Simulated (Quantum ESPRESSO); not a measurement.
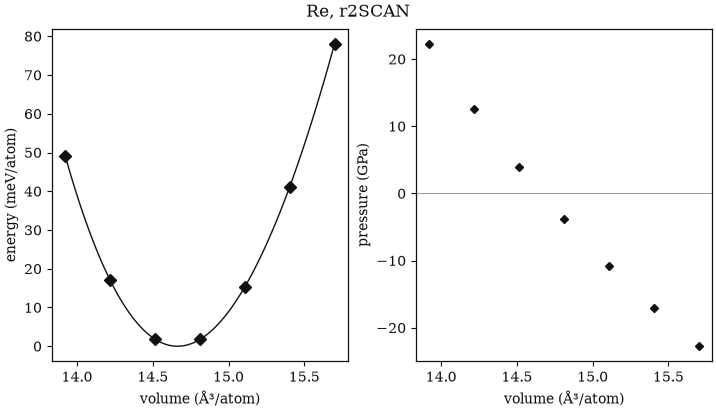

**Figure.** Energy and pressure against volume for Re, space group P6_3/mmc (No. 194).

A third-order Birch–Murnaghan fit gives V0 = 14.66 Å³/atom, B0 = 384 GPa and B′ = 4.2. The energy is 49.11 meV/atom at volume 13.92 Å³/atom and 77.96 meV/atom at 15.70 Å³/atom; the lowest computed point is at volume 14.81 Å³/atom (1.76 meV/atom), in a single well. The pressure falls from 22.23 GPa at volume 13.92 Å³/atom to −22.76 GPa at 15.70 Å³/atom, and changes sign near 14.67 Å³/atom.

Computed with Quantum ESPRESSO 7.5: plane-wave DFT, no spin polarisation; energies at scaled volumes of the given cell, shape and fractions fixed, counted from the fit's minimum, third-order Birch-Murnaghan fit. Level: r2SCAN.

```tsv
setting	value
k mesh	4×4×1
occupations	Fermi–Dirac
smearing width	0.05 eV
potentials	SG15 PBE 1.2
wave cutoff	952.4 eV
density cutoff	3810 eV
```

Cell as given: a = 2.766 Å, b = 2.766 Å, c = 8.939 Å, α = 90.00°, β = 90.00°, γ = 120.00°; 4 atoms.

Keep in mind: coarse k mesh; potentials made for another functional; shape and atomic fractions are frozen while scaling, which makes layered, chain and framework solids too stiff.

Input file:
```
&CONTROL
  calculation = 'scf'
  prefix = 'pwscf'
  outdir = './tmp'
  pseudo_dir = './pseudo'
  tprnfor = .true.
  tstress = .true.
  disk_io = 'nowf'
/
&SYSTEM
  ibrav = 0
  nat = 4
  ntyp = 1
  ecutwfc = 70
  nbnd = 40
  input_dft = 'r2scan'
  occupations = 'smearing'
  smearing = 'fd'
  degauss = 0.00367493
  nosym = .true.
  nr1 = 36
  nr2 = 36
  nr3 = 96
/
&ELECTRONS
  conv_thr = 1d-08
  electron_maxstep = 120
  mixing_beta = 0.5
/
ATOMIC_SPECIES
Re   186.2070 Re_ONCV_PBE-1.2.upf
CELL_PARAMETERS angstrom
   2.7663873939    0.0000000000    0.0000000000
  -1.3831936969    2.3957617598    0.0000000000
   0.0000000000    0.0000000000    8.9388451600
ATOMIC_POSITIONS crystal
Re     0.6666666667    0.3333333333    0.7500000000
Re     0.0000000000    0.0000000000    0.5000000000
Re     0.3333333333    0.6666666667    0.2500000000
Re     0.0000000000    0.0000000000    0.0000000000
K_POINTS automatic
4 4 1 0 0 0
```

Run as:
```bash
OMP_NUM_THREADS=1 mpirun -n 2 pw.x -in pw.in > pw.out
```

The r2SCAN equation of state behind this (4 atoms in its input) took 5.1 min of wall time on 2 MPI ranks of Intel Xeon 6975P-C (Granite Rapids). The host was shared with other jobs.
